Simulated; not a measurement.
# Neighbours in Ga₂CdSe₄, shell by shell

Ga₂CdSe₄ in the tetragonal space group I4̄; a = 5.622 Å and c = 10.662 Å. Cell and atoms were relaxed with PBEsol with D3(BJ) dispersion.

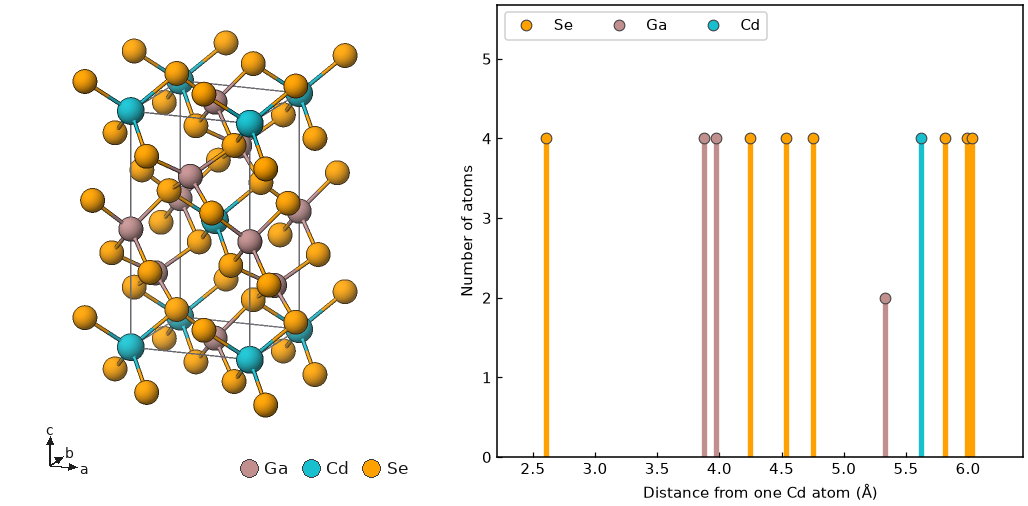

Counting outward from one Cd, the atoms come in shells: 4 Se at 2.60 Å, 4 Ga at 3.87 Å, 4 Ga at 3.98 Å and 4 Se at 4.25 Å. A pair distribution function has its peaks at these distances, each broadened by the atoms' motion. The nearest other Cd atoms lie 5.62 Å away, 2.16 times as far as the first shell.

| distance (Å) | element | atoms |
| --- | --- | --- |
| 2.605 | Se | 4 |
| 3.874 | Ga | 4 |
| 3.976 | Ga | 4 |
| 4.248 | Se | 4 |
| 4.532 | Se | 4 |
| 4.756 | Se | 4 |
| 5.331 | Ga | 2 |
| 5.622 | Cd | 4 |
| 5.816 | Se | 4 |
| 5.992 | Se | 4 |
| 6.031 | Se | 4 |

The run (cell relaxation, PBEsol+D3(BJ), CdGa2Se4, 7 atoms, k-mesh 6×6×6, cutoff 420 eV) took 85 s on 4 threads of Arm Neoverse V1, shared host.
